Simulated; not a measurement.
## Bi2Se3 (Paraguanajuatite, R-3m): phonons up a ladder of methods

Which level is worth its cost for the vibrations of Bi2Se3 (Paraguanajuatite, R-3m)?

Method: DFT PBEsol, scalar-relativistic, plane waves, PAW; PAW set soft_1, in the first sound run; inputs show where later runs differ.

The experiments to compare with:

For Bi2Se3, rhombohedral tetradymite (melt-grown single crystal), “Structural and magneto-transport studies of iron intercalated Bi2Se3 single crystals” (2020, arxiv:2002.03609) gives, by Raman, 532 nm: Raman mode (Eg(1)) 37.2 cm⁻¹ [given only in the text, whose A1g(1) value (66.6) disagrees with the paper's table (72.03)]; Raman mode (A1g(1)) 72.03 cm⁻¹ [the paper's text gives 66.6 cm-1 for this same mode, inconsistent with the table]; Raman mode (Eg(2)) 131.75 cm⁻¹; Raman mode (A1g(2)) 174.5 cm⁻¹.

“Surface vibrational modes of the topological insulator Bi2Se3 observed by Raman spectroscopy” (2016, arxiv:1611.05926) quotes from earlier work for Bi2Se3, rhombohedral tetradymite (literature value): infrared mode (Eu(1) bulk phonon) 61 cm⁻¹ [literature value quoted from Ref. 37; measurement temperature not given here]; infrared mode (Eu(2) bulk phonon) 133 cm⁻¹ [literature value quoted from Ref. 37; measurement temperature not given here].

This is a report of a sequence of runs, with most program output left out.

In doubt: the program warns that the response may not be converged on this k-mesh (step 8), which bears on dielectric and field responses.

**1. Set-up**

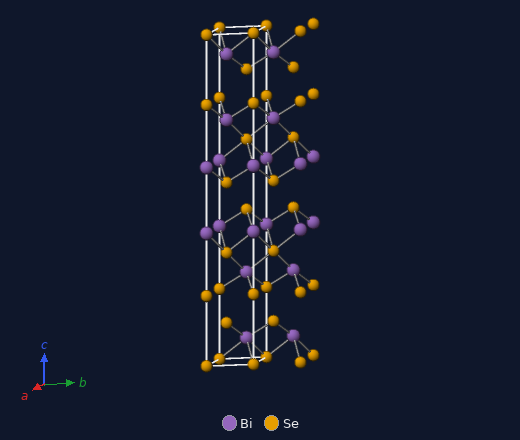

Start, viewed slightly off an axis; bismuth purple, selenium orange. 1×2×1 cells are drawn. This picture shows the conventional cell, with its axes. Bonds to atoms that aren't drawn are left out. Some periodic images of atoms are drawn too.

**2. Bringing the structure to rest**

The cell and atoms are relaxed, since residual forces and stress would shift the frequencies.

The input, input.yaml:

```yaml
crystal:
  lattice:
    - [2.0715, 1.1959810826, 9.5453333333]
    - [-2.0715, 1.1959810826, 9.5453333333]
    - [0.0, -2.3919621653, 9.5453333333]
  atoms:
    - { symbol: Bi, position: [0.4008, 0.4008, 0.4008] }
    - { symbol: Bi, position: [0.5992, 0.5992, 0.5992] }
    - { symbol: Se, position: [0.0, 0.0, 0.0] }
    - { symbol: Se, position: [0.2117, 0.2117, 0.2117] }
    - { symbol: Se, position: [0.7883, 0.7883, 0.7883] }
kpoints:
  mp_grid: { grid: [9, 9, 9] }
hamiltonian:
  xc: pbesol
  pseudopotentials: { kind: paw, paw: { folder: soft_1 }, xc_functional: pbe }
scf:
  occupations: { method: gaussian, width: 0.01 }
output:
  forces: true
  stress: true
  eigenvalues: true
relax:
  adjacent_minimum: "off"
  f_tol: 0.005
  max_steps: 80
  cell: { stress_tol: 0.05 }
```

On the command line:

```sh
$ dft run input.yaml --threads 16 --pin off --max-ram 61440MiB --backend cuda --events-out ev --progress --plain --runs-dir out --max-vram 78GiB
```

Wall time 3.9 s (1 × NVIDIA GB200 with 16 threads of Arm Neoverse V2, shared host); peak memory 1.1 GiB.

Step by step:

```tsv
step	energy less that of the first step (eV)	largest force component (eV/Å)	pressure (GPa)	volume (Å³)
1	0.0000	0.1502	-0.32	141.89
2	0.0022	0.2268	0.24	140.22
3	-0.0036	0.0032	-0.02	140.86
4	-0.0035	0.0032	-0.02	140.86
```

The log counts 1 steps on a newly chosen plane-wave basis, not all of them marked here; energy and pressure can jump at such steps. Relaxation step 2 was tried and not accepted.

The run keeps the 12 symmetry operations that it works with, so distortions that break them were not tested.

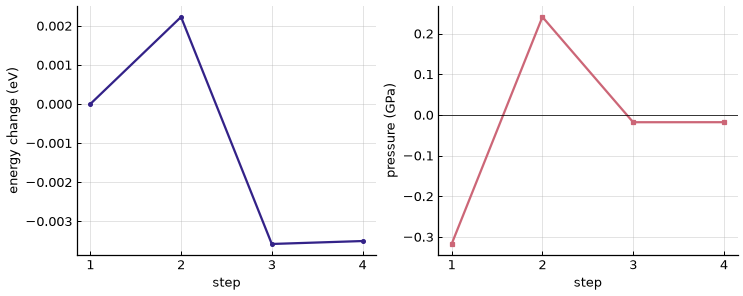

Energy and pressure along the relaxation.

```tsv
conventional cell, symmetrised	before	after	change
a (Å)	4.143	4.131	-0.3 %
b (Å)	4.143	4.131	-0.3 %
c (Å)	28.636	28.598	-0.1 %
volume (Å³/atom)	28.38	28.17	-0.7 %
```

The atoms that moved most (Å, as changes of fractional coordinates times the final cell):

```tsv
atom	dx	dy	dz	length
Bi1	0.000	0.000	-0.014	0.014
Bi2	0.000	0.000	0.014	0.014
```

Final coordinates:

```cif
data_structure
_symmetry_space_group_name_H-M 'P 1'
_symmetry_Int_Tables_number 1
_cell_length_a 9.8266
_cell_length_b 9.8266
_cell_length_c 9.8266
_cell_angle_alpha 24.266
_cell_angle_beta 24.266
_cell_angle_gamma 24.266
_cell_volume 140.86
loop_
_atom_site_label
_atom_site_type_symbol
_atom_site_fract_x
_atom_site_fract_y
_atom_site_fract_z
_atom_site_occupancy
Bi1 Bi 0.40030 0.40030 0.40030 1
Bi2 Bi 0.59970 0.59970 0.59970 1
Se3 Se 0.00000 0.00000 0.00000 1
Se4 Se 0.21156 0.21156 0.21156 1
Se5 Se 0.78844 0.78844 0.78844 1
```

Numbers from this step:

- pressure: -0.01777 GPa
- gap on the k-mesh: 0.1234 eV
- volume per atom: 28.17 Å³
- direct gap on mesh: 0.1234 eV

In this step the volume went from 28.38 to 28.17 Å³/atom.

**3. Tight relaxation**

Phonons need a cell at rest on their own settings, so the relaxation is repeated with tight tolerances on forces and stress, using the mesh and the filling of the phonon run that follows.

input.yaml, the sections that differ from step 2:

```yaml
crystal:
  lattice:
    - [2.0653575272, 1.1924347243, 9.5327654303]
    - [-2.0653575272, 1.1924347243, 9.5327654303]
    - [0.0, -2.3848694486, 9.5327654303]
  atoms:
    - { symbol: Bi, position: [0.4003049301, 0.4003049301, 0.4003049301] }
    - { symbol: Bi, position: [0.5996950699, 0.5996950699, 0.5996950699] }
    - { symbol: Se, position: [0.0, 0.0, 0.0] }
    - { symbol: Se, position: [0.2115588159, 0.2115588159, 0.2115588159] }
    - { symbol: Se, position: [0.7884411841, 0.7884411841, 0.7884411841] }
relax:
  adjacent_minimum: "off"
  f_tol: 0.001
  max_steps: 60
  cell: { stress_tol: 0.01 }
# kpoints, hamiltonian, scf, output: as in step 2
```

Elapsed: 5.5 s, on 1 × NVIDIA GB200 with 16 threads; peak memory 1.1 GiB; 16 s of CPU time.

Relaxation path:

```tsv
step	energy less that of the first step (eV)	largest force component (eV/Å)	pressure (GPa)	volume (Å³)
1	0.0000	0.0032	-0.02	140.86
2	0.0000	0.0044	0.01	140.79
3	0.0000	0.0004	0.01	140.74
4	0.0000	0.0026	-0.04	140.86
5	0.0000	0.0001	0.00	140.76
6	0.0000	0.0001	0.00	140.76
```

The log counts 1 steps on a newly chosen plane-wave basis, not all of them marked here; energy and pressure can jump at such steps. Relaxation step 4 was tried and not accepted.

Forces are held to the 12 operations that the run works with; a distortion that breaks them can't arise in this run.

```tsv
conventional cell, symmetrised	before	after	change
a (Å)	4.131	4.131	+0.0 %
b (Å)	4.131	4.131	+0.0 %
c (Å)	28.598	28.570	-0.1 %
volume (Å³/atom)	28.17	28.15	-0.1 %
```

The relaxed structure:

```xyz
5
Lattice="2.0656 1.1926 9.5233 -2.0656 1.1926 9.5233 0.0000 -2.3852 9.5233" Properties=species:S:1:pos:R:3 pbc="T T T"
Bi    0.0000    0.0000   11.4373
Bi    0.0000    0.0000   17.1325
Se    0.0000    0.0000    0.0000
Se    0.0000    0.0000    6.0422
Se    0.0000    0.0000   22.5275
```

This step gave:

```
pressure           : -2.36e-4 GPa
gap on the k-mesh  : 0.1180 eV
volume per atom    : 28.15 Å³
direct gap on mesh : 0.1180 eV
```

The largest force component left is 0.083 meV/Å and the pressure is 0.000 GPa, within the tolerances set. The cell now holds 28.15 Å³/atom.

**4. Phonons at this level, k-mesh 9×9×9, occupations Gaussian**

Phonons at the base level, against which the other rungs are read.

input.yaml, the sections that differ from step 3:

```yaml
crystal:
  lattice:
    - [2.0656121383, 1.1925817241, 9.5232507917]
    - [-2.0656121383, 1.1925817241, 9.5232507917]
    - [0.0, -2.3851634482, 9.5232507917]
  atoms:
    - { symbol: Bi, position: [0.4003283619, 0.4003283619, 0.4003283619] }
    - { symbol: Bi, position: [0.5996716381, 0.5996716381, 0.5996716381] }
    - { symbol: Se, position: [0.0, 0.0, 0.0] }
    - { symbol: Se, position: [0.2114901037, 0.2114901037, 0.2114901037] }
    - { symbol: Se, position: [0.7885098963, 0.7885098963, 0.7885098963] }
output:
  eigenvalues: true
phonons:
  method: dfpt
# kpoints, hamiltonian, scf: as in step 3
# relax: removed
```

Elapsed: 8.2 s, on 1 × NVIDIA GB200 with 16 threads; peak memory 4 GiB; 35 s of CPU time.

This step gave:

* sum-rule residual before enforcement: 1.92e-5 eV/Å²
* point group: -3m
* highest optical mode at the zone centre (no LO-TO term): 175.9 cm⁻¹
* lowest optical zone-centre mode: 41.76 cm⁻¹

Without the LO-TO term. Patterns of degenerate modes are one choice out of their space. Modes at Γ, with each element's share of the kinetic energy:

```tsv
mode	frequency (cm⁻¹)	symmetry	Bi %	Se %
1	0.0	acoustic	64	36
2	0.0	acoustic	64	36
3	0.0	acoustic	64	36
4	41.8	Eg	83	17
5	41.8	Eg	83	17
6	70.5	A1g	67	33
7	84.5	Eu	33	67
8	84.5	Eu	33	67
9	133.0	Eu	3	97
10	133.0	Eu	3	97
11	137.2	Eg	17	83
12	137.2	Eg	17	83
13	143.0	A2u	11	89
14	163.6	A2u	25	75
15	175.9	A1g	33	67
```

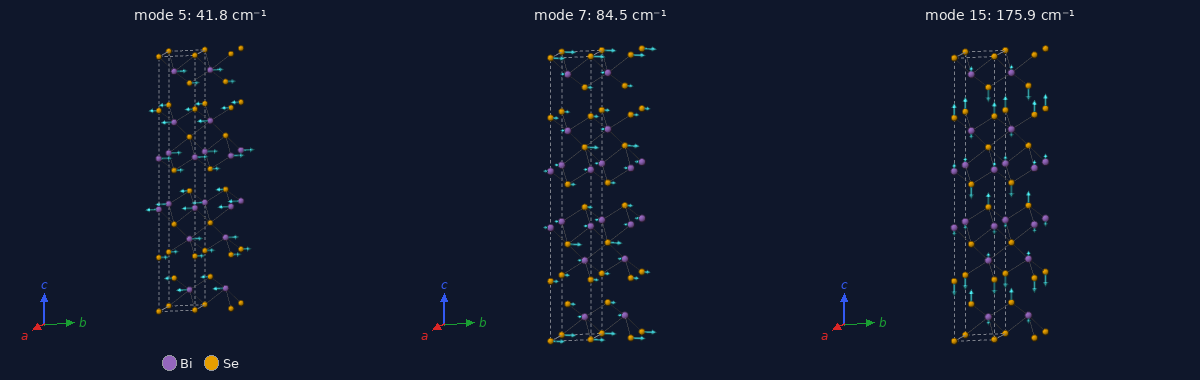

Displacement patterns of modes 5, 7 and 15 at Γ; arrows are exaggerated. Bonds to atoms that aren't drawn are left out. 1×2×1 conventional cells are drawn. Some periodic images of atoms are drawn too.

Acoustic zeros apart, the lowest mode solved is real, 41.8 cm⁻¹.

**5. Relaxation at the next level, cutoff 420 eV, k-mesh 9×9×9**

LDA is the simplest rung. It overbinds, so a smaller cell is to be expected. The cell is relaxed at this level first, starting from the base cell; the level goes from PBEsol, PAW; PAW set soft_1 to LDA, PAW; PAW set soft_1.

This step: DFT LDA, scalar-relativistic, plane waves, PAW; PAW set soft_1.

Changes to input.yaml since step 4:

```diff
@@ -14,3 +14,3 @@
 hamiltonian:
-  xc: pbesol
+  xc: lda
   pseudopotentials: { kind: paw, paw: { folder: soft_1 }, xc_functional: pbe }
@@ -19,4 +19,9 @@
 output:
+  forces: true
+  stress: true
   eigenvalues: true
-phonons:
-  method: dfpt
+relax:
+  adjacent_minimum: "off"
+  f_tol: 0.001
+  max_steps: 60
+  cell: { stress_tol: 0.01 }
```

Run time: 5.9 s. Hardware: 1 × NVIDIA GB200 with 16 threads; peak memory 1.1 GiB.

The steps of the relaxation:

```tsv
step	energy less that of the first step (eV)	largest force component (eV/Å)	pressure (GPa)	volume (Å³)
1	0.0000	0.0739	-1.51	140.76
2	-0.0068	0.2285	1.48	134.14
3	-0.0218	0.0124	-0.02	136.19
4	-0.0228	0.0137	-0.04	136.03
5	-0.0230	0.0112	-0.03	135.84
6	-0.0230	0.0007	0.00	135.74
7	-0.0225	0.0007	0.00	135.74
```

The log counts 1 steps on a newly chosen plane-wave basis, not all of them marked here; energy and pressure can jump at such steps.

The run keeps the 12 symmetry operations that it works with, so distortions that break them were not tested.

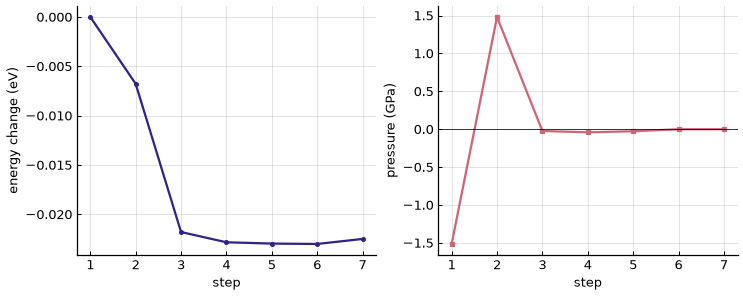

Energy and pressure along the relaxation.

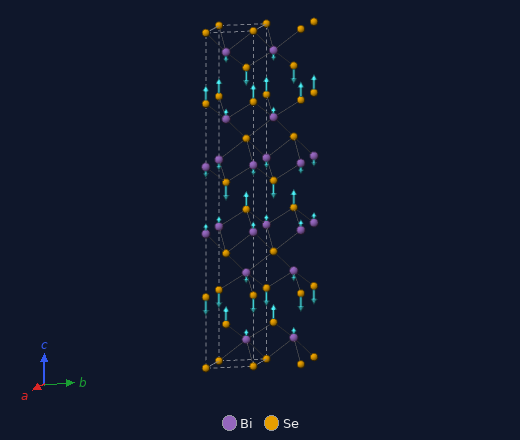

Displacements in the relaxation, exaggerated, measured against the changing cell; the longest in the cell stands for 0.06 Å. Bonds to atoms that aren't drawn are left out. 1×2×1 conventional cells are drawn. Some periodic images of atoms are drawn too.

```tsv
conventional cell, symmetrised	before	after	change
a (Å)	4.131	4.105	-0.6 %
b (Å)	4.131	4.105	-0.6 %
c (Å)	28.570	27.908	-2.3 %
volume (Å³/atom)	28.15	27.15	-3.6 %
```

The atoms that moved most (Å, as changes of fractional coordinates times the final cell):

```tsv
atom	dx	dy	dz	length
Se4	0.000	0.000	-0.059	0.059
Se5	0.000	0.000	0.059	0.059
Bi1	0.000	0.000	0.027	0.027
Bi2	0.000	0.000	-0.027	0.027
```

Numbers from this step:

* pressure: -5.73e-4 GPa
* volume per atom: 27.15 Å³
* gap on the k-mesh: 0.02599 eV
* direct gap on mesh: 0.02599 eV

The volume is 27.15 Å³/atom, -3.6 % against the base level.

**6. Phonons at this level, k-mesh 9×9×9, occupations Gaussian (run 2)**

Phonons at this level's own cell.

input.yaml, the sections that differ from step 5:

```yaml
crystal:
  lattice:
    - [2.0523632321, 1.1849324645, 9.3027859795]
    - [-2.0523632321, 1.1849324645, 9.3027859795]
    - [0.0, -2.3698649291, 9.3027859795]
  atoms:
    - { symbol: Bi, position: [0.401305876, 0.401305876, 0.401305876] }
    - { symbol: Bi, position: [0.598694124, 0.598694124, 0.598694124] }
    - { symbol: Se, position: [0.0, 0.0, 0.0] }
    - { symbol: Se, position: [0.2093663187, 0.2093663187, 0.2093663187] }
    - { symbol: Se, position: [0.7906336813, 0.7906336813, 0.7906336813] }
output:
  eigenvalues: true
phonons:
  method: dfpt
# kpoints, hamiltonian, scf: as in step 5
# relax: removed
```

Run time: 8.3 s. Hardware: 1 × NVIDIA GB200 with 16 threads; peak memory 3.9 GiB; 32 s of CPU time.

The highest optical mode at the zone centre (no LO-TO term) is 178.0 cm⁻¹, +2.1 cm⁻¹ against the base run, at a volume -3.6 % from the base. Acoustic zeros apart, the lowest mode solved is real, 43.8 cm⁻¹.

**7. Relaxation at the next level, cutoff 420 eV, k-mesh 9×9×9 (run 2)**

PBE is the common GGA; it tends to give cells a little large. The cell is relaxed at this level first, starting from the base cell; the level goes from PBEsol, PAW; PAW set soft_1 to PBE, PAW; PAW set soft_1.

This step: DFT PBE, scalar-relativistic, plane waves, PAW; PAW set soft_1.

The input, input.yaml:

```yaml
crystal:
  lattice:
    - [2.0656121383, 1.1925817241, 9.5232507917]
    - [-2.0656121383, 1.1925817241, 9.5232507917]
    - [0.0, -2.3851634482, 9.5232507917]
  atoms:
    - { symbol: Bi, position: [0.4003283619, 0.4003283619, 0.4003283619] }
    - { symbol: Bi, position: [0.5996716381, 0.5996716381, 0.5996716381] }
    - { symbol: Se, position: [0.0, 0.0, 0.0] }
    - { symbol: Se, position: [0.2114901037, 0.2114901037, 0.2114901037] }
    - { symbol: Se, position: [0.7885098963, 0.7885098963, 0.7885098963] }
kpoints:
  mp_grid: { grid: [9, 9, 9] }
hamiltonian:
  xc: pbe
  pseudopotentials: { kind: paw, paw: { folder: soft_1 } }
scf:
  occupations: { method: gaussian, width: 0.01 }
output:
  forces: true
  stress: true
  eigenvalues: true
relax:
  adjacent_minimum: "off"
  f_tol: 0.001
  max_steps: 60
  cell: { stress_tol: 0.01 }
```

Run time: 12 s. Hardware: 1 × NVIDIA GB200 with 16 threads; peak memory 1.1 GiB.

Step by step:

```tsv
step	energy less that of the first step (eV)	largest force component (eV/Å)	pressure (GPa)	volume (Å³)
1	0.0000	0.0940	2.90	140.76
2	-0.0374	0.2933	-1.81	154.38
3	-0.0801	0.0398	-0.11	151.38
4	-0.0854	0.1005	-0.24	152.20
5	-0.0906	0.0457	-0.06	153.35
6	-0.0948	0.0052	0.08	156.17
7	-0.0953	0.0031	0.03	157.57
8	-0.0938	0.0520	-0.35	158.84
9	-0.0953	0.0007	0.00	157.99
10	-0.0953	0.0001	0.00	158.31
11	-0.0968	0.0005	0.01	158.31
12	-0.0969	0.0002	0.00	158.93
13	-0.0969	0.0002	0.00	159.17
14*	-0.0969	0.0002	0.00	159.17
```

Relaxation steps marked * repeat the geometry before them on a plane-wave basis chosen anew for their cell, so energy and pressure can jump there. The log counts 2 steps on a newly chosen plane-wave basis, not all of them marked here; energy and pressure can jump at such steps. Relaxation step 8 was tried and not accepted.

Forces are held to the 12 operations that the run works with; a distortion that breaks them can't arise in this run.

```tsv
conventional cell, symmetrised	before	after	change
a (Å)	4.131	4.190	+1.4 %
b (Å)	4.131	4.190	+1.4 %
c (Å)	28.570	31.413	+10.0 %
volume (Å³/atom)	28.15	31.83	+13.1 %
```

The atoms that moved most (Å, as changes of fractional coordinates times the final cell):

```tsv
atom	dx	dy	dz	length
Se5	0.000	0.000	-0.314	0.314
Se4	0.000	0.000	0.314	0.314
Bi2	0.000	0.000	0.153	0.153
Bi1	0.000	0.000	-0.153	0.153
```

The volume is 31.83 Å³/atom, +13.1 % against the base level.

**8. Phonons at this level, k-mesh 9×9×9, occupations fixed**

The input, input.yaml:

```yaml
crystal:
  lattice:
    - [2.094818916, 1.2094442651, 10.4710600523]
    - [-2.094818916, 1.2094442651, 10.4710600523]
    - [0.0, -2.4188885301, 10.4710600523]
  atoms:
    - { symbol: Bi, position: [0.3954430938, 0.3954430938, 0.3954430938] }
    - { symbol: Bi, position: [0.6045569062, 0.6045569062, 0.6045569062] }
    - { symbol: Se, position: [0.0, 0.0, 0.0] }
    - { symbol: Se, position: [0.221501637, 0.221501637, 0.221501637] }
    - { symbol: Se, position: [0.778498363, 0.778498363, 0.778498363] }
kpoints:
  mp_grid: { grid: [9, 9, 9] }
hamiltonian:
  xc: pbe
  pseudopotentials: { kind: paw, paw: { folder: soft_1 } }
scf:
  occupations: { method: fixed }
output:
  eigenvalues: true
phonons:
  method: dfpt
  dielectric: true
  rigid_motions: translations
```

Wall time 43 s (1 × NVIDIA GB200 with 16 threads); peak memory 7.1 GiB.

Without the LO-TO term. Patterns of degenerate modes are one choice out of their space. Modes at Γ, with each element's share of the kinetic energy:

```tsv
mode	frequency (cm⁻¹)	symmetry	Bi %	Se %
1	0.0	acoustic	64	36
2	0.0	acoustic	64	36
3	0.0	acoustic	64	36
4	37.2	Eg	82	18
5	37.2	Eg	82	18
6	64.3	A1g	67	33
7	73.9	Eu	33	67
8	73.9	Eu	33	67
9	126.6	Eg	18	82
10	126.6	Eg	18	82
11	128.8	Eu	3	97
12	128.8	Eu	3	97
13	145.5	A2u	5	95
14	164.1	A2u	31	69
15	173.1	A1g	33	67
```

The highest optical mode at the zone centre (no LO-TO term) is 173.1 cm⁻¹, -2.8 cm⁻¹ against the base run, at a volume +13.1 % from the base. Acoustic zeros apart, the lowest mode solved is real, 37.2 cm⁻¹.

**9. Relaxation at the next level, cutoff 420 eV, k-mesh 9×9×9 (run 3)**

PBE is the common GGA; it tends to give cells a little large. A dispersion correction is added, which pulls weakly bound parts together and so changes the cell and the soft modes. The cell is relaxed at this level first, starting from the base cell; the level goes from PBEsol, PAW; PAW set soft_1 to PBE+D3(BJ), PAW; PAW set soft_1. More than one thing changes, so a shift can't be laid on one alone.

This step: DFT PBE+D3(BJ), scalar-relativistic, plane waves, PAW; PAW set soft_1.

The input, input.yaml:

```yaml
crystal:
  lattice:
    - [2.0656121383, 1.1925817241, 9.5232507917]
    - [-2.0656121383, 1.1925817241, 9.5232507917]
    - [0.0, -2.3851634482, 9.5232507917]
  atoms:
    - { symbol: Bi, position: [0.4003283619, 0.4003283619, 0.4003283619] }
    - { symbol: Bi, position: [0.5996716381, 0.5996716381, 0.5996716381] }
    - { symbol: Se, position: [0.0, 0.0, 0.0] }
    - { symbol: Se, position: [0.2114901037, 0.2114901037, 0.2114901037] }
    - { symbol: Se, position: [0.7885098963, 0.7885098963, 0.7885098963] }
kpoints:
  mp_grid: { grid: [9, 9, 9] }
hamiltonian:
  xc: pbe
  dispersion: d3bj
  pseudopotentials: { kind: paw, paw: { folder: soft_1 } }
scf:
  occupations: { method: gaussian, width: 0.01 }
output:
  forces: true
  stress: true
  eigenvalues: true
relax:
  adjacent_minimum: "off"
  f_tol: 0.001
  max_steps: 60
  cell: { stress_tol: 0.01 }
```

Run time: 6.5 s. Hardware: 1 × NVIDIA GB200 with 16 threads; peak memory 1.1 GiB; 19 s of CPU time.

Relaxation path:

```tsv
step	energy less that of the first step (eV)	largest force component (eV/Å)	pressure (GPa)	volume (Å³)
1	0.0000	0.0967	0.51	140.76
2	0.0002	0.0868	-0.61	142.29
3	-0.0028	0.0131	0.01	141.38
4	-0.0030	0.0038	-0.02	141.20
5	-0.0031	0.0017	0.00	141.08
6	-0.0031	0.0001	0.00	141.06
7	-0.0031	0.0001	0.00	141.06
```

The log counts 1 steps on a newly chosen plane-wave basis, not all of them marked here; energy and pressure can jump at such steps. Relaxation step 2 was tried and not accepted.

The run keeps the 12 symmetry operations that it works with, so distortions that break them were not tested.

```tsv
conventional cell, symmetrised	before	after	change
a (Å)	4.131	4.144	+0.3 %
b (Å)	4.131	4.144	+0.3 %
c (Å)	28.570	28.450	-0.4 %
volume (Å³/atom)	28.15	28.21	+0.2 %
```

The atoms that moved most (Å, as changes of fractional coordinates times the final cell):

```tsv
atom	dx	dy	dz	length
Se5	0.000	0.000	0.027	0.027
Se4	0.000	0.000	-0.027	0.027
Bi1	0.000	0.000	0.015	0.015
Bi2	0.000	0.000	-0.015	0.015
```

The volume is 28.21 Å³/atom, +0.2 % against the base level.

(Part 1 of 2 ends here.)

[Logs are printed without paths, hosts, clocks, repeated set-up lines and the standing remarks that a program may print on its own settings, such as how far it seeks lower states.]

[Hosts, paths, dates, database ids (printed as entryN), source tags and the programs' standing remarks are cut or masked in the printed files.]
